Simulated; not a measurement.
# The band structure of TlBiSe₂

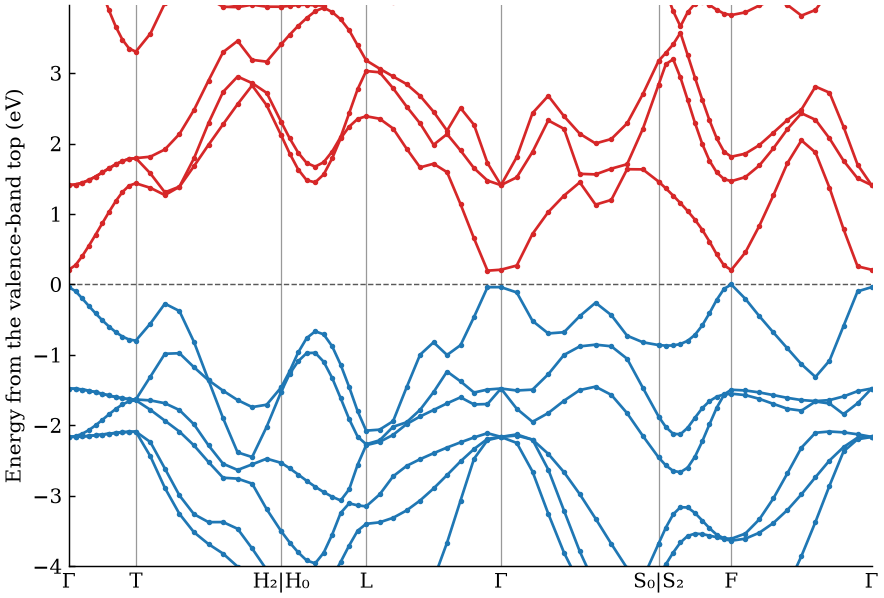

TlBiSe₂, trigonal, space group R3̄m (No. 166), a = 4.208 Å and c = 21.697 Å. These bands were calculated with the LDA functional (a plane-wave cutoff of 420 eV and 6 × 6 × 6 k-points). Dots are the computed points. Zero is the top of the valence band.

Along this path the valence-band top lies at F and the conduction-band bottom between Γ and L (about 10 % of the way from Γ). The gap is 0.20 eV, only 10 meV less than the smallest vertical one. Another minimum, at F, lies only 10 meV higher. Spin–orbit coupling is left out; with Bi and Tl in the crystal it would split and shift some of these bands, gaps included.

| point | highest filled (eV) | lowest empty (eV) | difference (eV) |
| --- | --- | --- | --- |
| Γ | −0.04 | 0.21 | 0.25 |
| T | −0.80 | 1.44 | 2.23 |
| H₂ | −1.46 | 2.12 | 3.58 |
| H₀ | −1.46 | 2.12 | 3.58 |
| L | −2.08 | 2.39 | 4.46 |
| S₀ | −0.86 | 1.46 | 2.32 |
| S₂ | −0.86 | 1.46 | 2.32 |
| F | 0.00 | 0.21 | 0.21 |

Cost of the run (SCF and bands, LDA, TlBiSe2, 4 atoms, k-mesh 6×6×6, cutoff 420 eV): 7.3 s of wall time on 1 × NVIDIA H100 80GB HBM3 (shared by up to 6 runs) with 3 threads of AMD EPYC 7R13 (Zen 3), shared host.
